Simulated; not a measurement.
Single-point calculation, with input and output: Se

- system: Se (P3₁21, 12 atoms in the cell)
- method: DFT PBE+D3(BJ), scalar-relativistic, plane waves, PAW, no spin polarisation

The structure derives from an entry of the Crystallography Open Database. It belongs to a series of runs on one base structure; here: the host in the larger cell, on the changed cell's mesh. Figures and captions count atoms from 1; the log counts them from 0 in places.

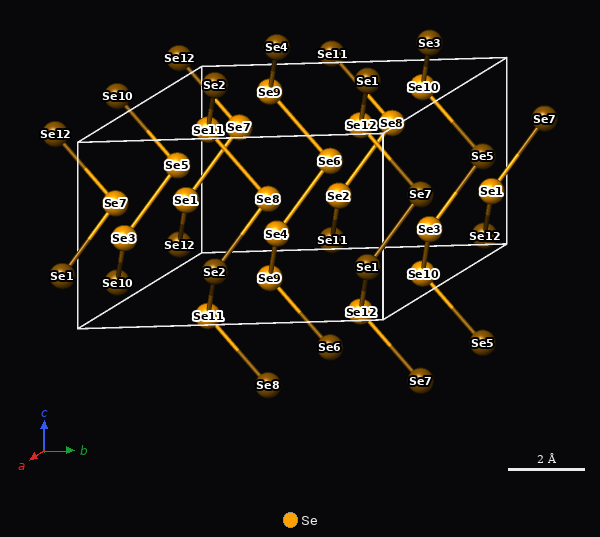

**Figure 1.** The structure (ball-and-stick view of the cell of the calculation, seen slightly off an axis; neighbours outside the cell are drawn fainter; atoms are numbered from 1 in the order of the input). Near neighbours in the crystal (not all of them lie inside the picture): Se has 2 Se at 2.44 Å.

The input
```yaml
crystal:
  lattice:
    - [8.1324821752, 0.0, 0.0]
    - [-4.0662410876, 7.0429361596, 0.0]
    - [0.0, 0.0, 5.127476294]
  atoms:
    - { symbol: Se, position: [0.1237834607, 0.0, 0.3333333333] }
    - { symbol: Se, position: [0.1237834607, 0.5, 0.3333333333] }
    - { symbol: Se, position: [0.6237834607, 0.0, 0.3333333333] }
    - { symbol: Se, position: [0.6237834607, 0.5, 0.3333333333] }
    - { symbol: Se, position: [0.5, 0.1237834607, 0.6666666667] }
    - { symbol: Se, position: [0.5, 0.6237834607, 0.6666666667] }
    - { symbol: Se, position: [0.0, 0.1237834607, 0.6666666667] }
    - { symbol: Se, position: [0.0, 0.6237834607, 0.6666666667] }
    - { symbol: Se, position: [0.3762165393, 0.3762165393, 0.0] }
    - { symbol: Se, position: [0.3762165393, 0.8762165393, 0.0] }
    - { symbol: Se, position: [0.8762165393, 0.3762165393, 0.0] }
    - { symbol: Se, position: [0.8762165393, 0.8762165393, 0.0] }
basis:
  ecutwfc: 420
kpoints:
  mp_grid: { grid: [4, 4, 6] }
hamiltonian:
  xc: pbe
  dispersion: d3bj
scf:
  occupations: { method: gaussian, width: 0.1 }
output:
  forces: true
  stress: true
  eigenvalues: true
```

Run as:
```bash
dft run input.yaml --threads 2 --pin off --max-ram 5120MiB --backend cpu --events-out ev --progress --plain --runs-dir out
```

Output
```
Engine: dft, aarch64-unknown-linux-gnu
Pseudopotentials: kind: paw
Pseudopotential: Se, paw, valence charge 16, recommended cutoff 420 eV (normal), Se.paw
Functional definition: PBE
  parameter kappa = 0.804
  parameter beta = 0.06672455060314922
  exchange = pbe_x(kappa = kappa, mu = beta*pi^2/3)
  correlation = pbe_c(beta = beta)
Crystal: 12 atoms, lattice volume = 293.684 Å³
Basis set: ecut = 420 eV, 5723 PW (Γ), exchange–correlation on 120×120×72 points (8 copies of the dense FFT grid, shifted against one another)
Bands: 116, of which v1, the nominal top of the filled ones, is band 96 counted from 1 (95 counted from 0)
Symmetry: 24 space group operations
Space group: P3121 (ITA 152), of the structure as read, at distance tolerance 6.6e-5 Å
k-points: 18 of 96 (time reversal used)
Non-local potential: Se, projectors of the file, l = 0: 2, l = 1: 2, l = 2: 3, l = 3: 1
PAW form: soft (Blöchl's): semilocal exchange-correlation on the pseudo side does not see the compensation charge
PAW one-centre angular grid: Se, 590 points (default); XC on 64 Gauss nodes
Initial density: superposition of atomic densities (neutral atoms: chi_scale 0, normalization atom), corrected by the library's trained network
Initial wavefunctions: pseudopotential atomic-orbital guess
Functional: x = pbe(κ = 0.804, μ = 0.2195149727645171), c = pbe(β = 0.06672455060314922)
SCF iter   1: F=—  HF=-65632.873717 eV  |F-HF|=—  |Δ(HF+E_count)|=         —  Δρ=1.92e-3  dr2=7.43e-3  ethr=1.77e-3  ⟨swp⟩=5.8  Hψ=7564  notcnv=0  defer=27
preconditioner: auto → Resta (q_TF=auto, 2.542 Å⁻¹)  ε∞=4.1  [insulator: Δε(μ)=0.770 eV  Ē_g=10.401 eV  σ=0.100 eV  W_gap=1.00  n_scr=70 (ndim 8)  ℏωp=18.4 eV  f_vac=0.043  D(μ)=0.00/eV (n_scr^D=0)  ε∞_Penn≈4.1]
SCF iter   2: F=—  HF=-65632.874463 eV  |F-HF|=—  |Δ(HF+E_count)|=   7.46e-4  Δρ=1.09e-3  dr2=2.56e-3  ethr=3.87e-6  ⟨swp⟩=2.4  Hψ=3220  notcnv=0  defer=37
SCF iter   3: F=—  HF=-65632.875873 eV  |F-HF|=—  |Δ(HF+E_count)|=   1.41e-3  Δρ=1.58e-4  dr2=6.59e-5  ethr=1.33e-6  ⟨swp⟩=2.0  Hψ=2505  notcnv=0
automatic band count: iteration 3 solves 111 bands in place of 116: the levels show a gap, and the empty bands left out lie too high to hold charge; the band table lists the bands solved (type scf.n_extra_bands for more)
SCF iter   4: F=—  HF=-65632.875973 eV  |F-HF|=—  |Δ(HF+E_count)|=   1.00e-4  Δρ=7.89e-5  dr2=1.16e-5  ethr=3.43e-8  ⟨swp⟩=2.0  Hψ=3585  notcnv=0
SCF iter   5: F=—  HF=-65632.875880 eV  |F-HF|=—  |Δ(HF+E_count)|=   9.27e-5  Δρ=1.74e-5  dr2=1.43e-6  ethr=6.04e-9  ⟨swp⟩=2.0  Hψ=2505  notcnv=0
SCF iter   6: F=—  HF=-65632.875881 eV  |F-HF|=—  |Δ(HF+E_count)|=   7.91e-7  Δρ=5.74e-6  dr2=1.32e-7  ethr=7.45e-10  ⟨swp⟩=2.0  Hψ=2505  notcnv=0
SCF iter   7: F=-65632.875881 eV  HF=-65632.875881 eV  |F-HF|=1.91e-9  |Δ(HF+E_count)|=   7.82e-8  Δρ=1.20e-6  dr2=4.07e-9  ethr=5.21e-11  ⟨swp⟩=7.4  Hψ=8452  notcnv=0
SCF 1 converged in 7 iterations: F = -65632.875881 eV  dr2 = 4.07e-9
  greatest PAW one-centre occupation: 1.000 electrons in one spin orbital (limit 2), on the Se atom at site 11 (counted from 0), in its partial waves of l = 2
```

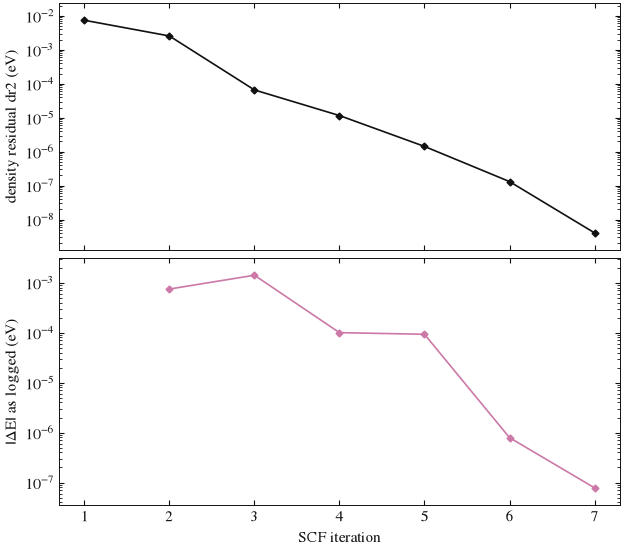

**Figure 2.** Convergence of the self-consistent field: density residual dr2 and size of the energy change against the SCF iteration. The residual falls at every step.

```
SCF converged after 7 iterations
Free energy (F): -65632.875881 eV
Harris-Foulkes:  -65632.875881 eV  (|F-HF|=1.91e-9)
Internal energy: -65632.875881 eV  (E = F + TS)
E sigma→0 (E₀):  -65632.875881 eV
Fermi energy:    8.824904 eV
--- Per-component energies (eV) ---
  E_band       = -4643.546995
  E_kinetic    = 1406.363802
  E_local      = -28761.697570  (includes V_loc(G=0)·N_el)
  E_nonlocal   = -7131.584780
  E_hartree    = 14202.321196
  E_xc         = -1244.809052
  E_vxc        = -1170.288306  (∫ρ·V_xc dr)
  E_paw        = -22944.315375  (= ΣΔE_a)
  E_vpaw       = 2609.019446  (= ΣTr[D̂ρ^β])
  E_aug_tail   = -0.007195  (compensation charges beyond the density's cutoff)
  E_ewald      = -21154.867313
  E_disp       = -4.279593  (pairwise vdW)
  E_smearing   = -0.000000  (= −TS)
  E_closure    = -0.000000  (closes the sum)
  Σ components = -65632.875881   (vs F -65632.875881, Δ=0.00e0)
--- Forces (eV/Å), atoms counted from 1 ---
  atom   1  Se    -0.00470647     0.00000000     0.00000000
  atom   2  Se    -0.00470647     0.00000000     0.00000000
  atom   3  Se    -0.00470647     0.00000000     0.00000000
  atom   4  Se    -0.00470647     0.00000000     0.00000000
  atom   5  Se     0.00235324    -0.00407592     0.00000000
  atom   6  Se     0.00235324    -0.00407592    -0.00000000
  atom   7  Se     0.00235324    -0.00407592    -0.00000000
  atom   8  Se     0.00235324    -0.00407592    -0.00000000
  atom   9  Se     0.00235324     0.00407592    -0.00000000
  atom  10  Se     0.00235324     0.00407592     0.00000000
  atom  11  Se     0.00235324     0.00407592     0.00000000
  atom  12  Se     0.00235324     0.00407592     0.00000000
  max |Σ_I F_I| component: 2.39e-17 eV/Å
--- Stress (GPa, compression-positive) ---
       -0.005476      -0.000000       0.000000
        0.000000      -0.005476       0.000000
        0.000000       0.000000       0.035865
  P = ⅓ Tr σ = 0.0083 GPa (0.083 kbar)
--- Band table (eV; the first three rows and the last of 18) ---
  k-point 0: bands = ["-40.0036", "-40.0036", "-40.0032", "-40.0032", "-40.0032", "-40.0027", "-40.0027", "-40.0027", "-39.9761", "-39.9761", "-39.9761", "-39.9760", "-39.9720", "-39.9720", "-39.9720", "-39.9719", "-39.9719", "-39.9717", "-39.9717", "-39.9717", "-39.9345", "-39.9345", "-39.9345", "-39.9342", "-39.8129", "-39.8129", "-39.8129", "-39.8122", "-39.8082", "-39.8082", "-39.8080", "-39.8080", "-39.8080", "-39.8077", "-39.8077", "-39.8077", "-39.7694", "-39.7694", "-39.7694", "-39.7688", "-39.7688", "-39.7688", "-39.7686", "-39.7686", "-39.7671", "-39.7660", "-39.7660", "-39.7660", "-39.7401", "-39.7401", "-39.7401", "-39.7366", "-39.7194", "-39.7194", "-39.7191", "-39.7191", "-39.7191", "-39.7169", "-39.7169", "-39.7169", "-7.5721", "-6.6527", "-6.6527", "-6.6527", "-4.2371", "-4.2371", "-4.2371", "-3.5311", "-3.5311", "-3.3543", "-3.3543", "-3.3543", "2.9197", "2.9197", "2.9197", "3.4453", "3.4453", "3.4453", "4.6050", "4.6050", "4.6050", "4.7449", "4.8559", "4.8559", "4.8559", "4.9413", "4.9413", "6.5196", "6.5196", "6.9251", "6.9251", "6.9251", "7.4134", "7.4134", "7.4134", "7.8540", "9.8553", "9.8553", "9.8630", "9.8630", "9.8630", "10.1107", "10.1107", "10.1107", "10.4383", "12.6396", "12.6396", "12.6396", "12.8687", "12.8687", "12.8687"]
  k-point 1: bands = ["-40.0111", "-40.0106", "-40.0106", "-40.0106", "-39.9950", "-39.9943", "-39.9943", "-39.9943", "-39.9766", "-39.9766", "-39.9766", "-39.9766", "-39.9749", "-39.9747", "-39.9747", "-39.9747", "-39.9673", "-39.9673", "-39.9673", "-39.9672", "-39.9368", "-39.9368", "-39.9368", "-39.9366", "-39.8128", "-39.8128", "-39.8128", "-39.8122", "-39.8095", "-39.8092", "-39.8092", "-39.8092", "-39.8070", "-39.8066", "-39.8066", "-39.8066", "-39.7700", "-39.7700", "-39.7700", "-39.7691", "-39.7682", "-39.7682", "-39.7682", "-39.7681", "-39.7671", "-39.7660", "-39.7660", "-39.7660", "-39.7390", "-39.7390", "-39.7390", "-39.7356", "-39.7220", "-39.7220", "-39.7220", "-39.7220", "-39.7176", "-39.7150", "-39.7150", "-39.7150", "-7.4467", "-6.5492", "-6.5492", "-6.5492", "-4.6437", "-4.5583", "-4.5583", "-4.5583", "-3.1516", "-3.1516", "-3.1516", "-2.4149", "2.9173", "2.9173", "2.9173", "3.1365", "3.1365", "3.1365", "4.4595", "4.4595", "4.4595", "4.4719", "4.8258", "5.2771", "5.6990", "5.6990", "5.6990", "6.5036", "6.6858", "6.7794", "6.7794", "6.7794", "7.1523", "7.1523", "7.1523", "7.7512", "9.6667", "9.6864", "9.9182", "9.9182", "9.9182", "10.1541", "10.4884", "10.4884", "10.4884", "12.1814", "12.1814", "12.1814", "13.3436", "13.3436", "13.3436"]
  k-point 2: bands = ["-40.0160", "-40.0157", "-40.0157", "-40.0157", "-39.9873", "-39.9866", "-39.9866", "-39.9866", "-39.9784", "-39.9782", "-39.9782", "-39.9782", "-39.9767", "-39.9764", "-39.9764", "-39.9764", "-39.9606", "-39.9606", "-39.9606", "-39.9605", "-39.9432", "-39.9432", "-39.9432", "-39.9430", "-39.8123", "-39.8123", "-39.8123", "-39.8119", "-39.8105", "-39.8105", "-39.8105", "-39.8105", "-39.8061", "-39.8057", "-39.8057", "-39.8057", "-39.7705", "-39.7705", "-39.7705", "-39.7696", "-39.7676", "-39.7675", "-39.7675", "-39.7675", "-39.7672", "-39.7663", "-39.7663", "-39.7663", "-39.7358", "-39.7358", "-39.7358", "-39.7329", "-39.7265", "-39.7265", "-39.7265", "-39.7254", "-39.7166", "-39.7133", "-39.7133", "-39.7133", "-7.0740", "-6.2514", "-6.2514", "-6.2514", "-5.6428", "-5.1414", "-5.1414", "-5.1414", "-2.8860", "-2.8860", "-2.8860", "-1.4970", "2.3159", "2.3159", "2.3159", "3.5526", "3.5526", "3.5526", "3.9807", "4.4332", "4.4332", "4.4332", "5.0393", "5.4059", "6.2081", "6.2081", "6.2081", "6.4950", "6.4950", "6.4950", "6.6822", "6.9050", "7.4487", "7.4487", "7.4487", "7.4533", "9.3719", "9.4293", "9.6528", "10.1331", "10.1331", "10.1331", "10.9139", "10.9139", "10.9139", "11.3527", "11.3527", "11.3527", "14.1847", "14.1847", "14.1847"]
  k-point 17: bands = ["-40.0177", "-40.0176", "-40.0176", "-40.0175", "-39.9816", "-39.9815", "-39.9815", "-39.9815", "-39.9813", "-39.9813", "-39.9813", "-39.9812", "-39.9772", "-39.9770", "-39.9770", "-39.9769", "-39.9519", "-39.9519", "-39.9518", "-39.9518", "-39.9518", "-39.9518", "-39.9518", "-39.9518", "-39.8117", "-39.8116", "-39.8116", "-39.8115", "-39.8115", "-39.8114", "-39.8114", "-39.8114", "-39.8056", "-39.8055", "-39.8055", "-39.8053", "-39.7708", "-39.7705", "-39.7705", "-39.7702", "-39.7672", "-39.7671", "-39.7671", "-39.7670", "-39.7668", "-39.7667", "-39.7667", "-39.7666", "-39.7318", "-39.7314", "-39.7313", "-39.7313", "-39.7305", "-39.7305", "-39.7305", "-39.7298", "-39.7147", "-39.7135", "-39.7135", "-39.7123", "-6.2557", "-6.1942", "-6.0420", "-6.0420", "-5.9034", "-5.9034", "-5.7287", "-5.6166", "-2.8573", "-2.2975", "-2.2975", "-1.7321", "2.3842", "2.7407", "2.7407", "3.0790", "3.0991", "3.3210", "3.9012", "3.9012", "4.0990", "4.0990", "4.5628", "4.5862", "6.4918", "6.5436", "6.5436", "6.6611", "6.8917", "6.8917", "7.1648", "7.2709", "7.5214", "7.5214", "7.8299", "8.4378", "9.2120", "9.5351", "9.8058", "9.8058", "10.5308", "10.6194", "10.7511", "10.8417", "10.8675", "10.8675", "11.1420", "11.1420", "14.5375", "14.5375", "14.7061"]
```

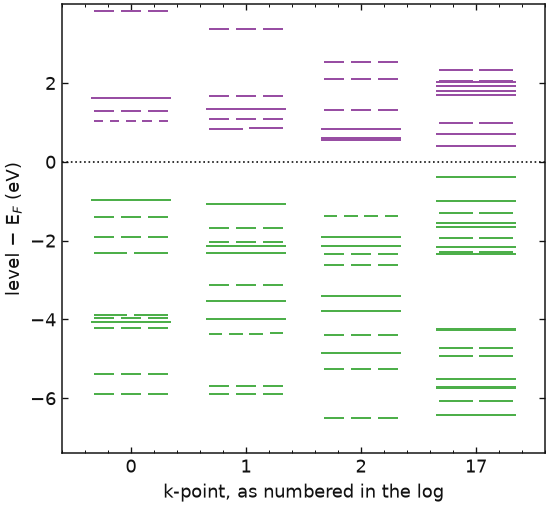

**Figure 3.** Kohn–Sham levels near the Fermi level (dotted) at the few k-points that the log prints; levels within 0.02 eV of each other stand side by side. Among these points the highest filled and lowest empty levels are 0.77 eV apart, which is the gap on the mesh.

Summary

```tsv
quantity	value
outcome	converged
space group (tolerance 0.01 Å)	P3₁21 (152)
electrons treated	192
free energy	−65632.8759 eV
Fermi energy	8.825 eV
gap on the k-point mesh	0.77 eV
pressure	0.01 GPa
largest force (length of the vector)	0.005 eV/Å
hardware	2 threads of Arm Neoverse N1, 24 GiB of memory available, shared host
wall time	39 s (CPU time 78 s)
peak memory	0.87 GiB
```
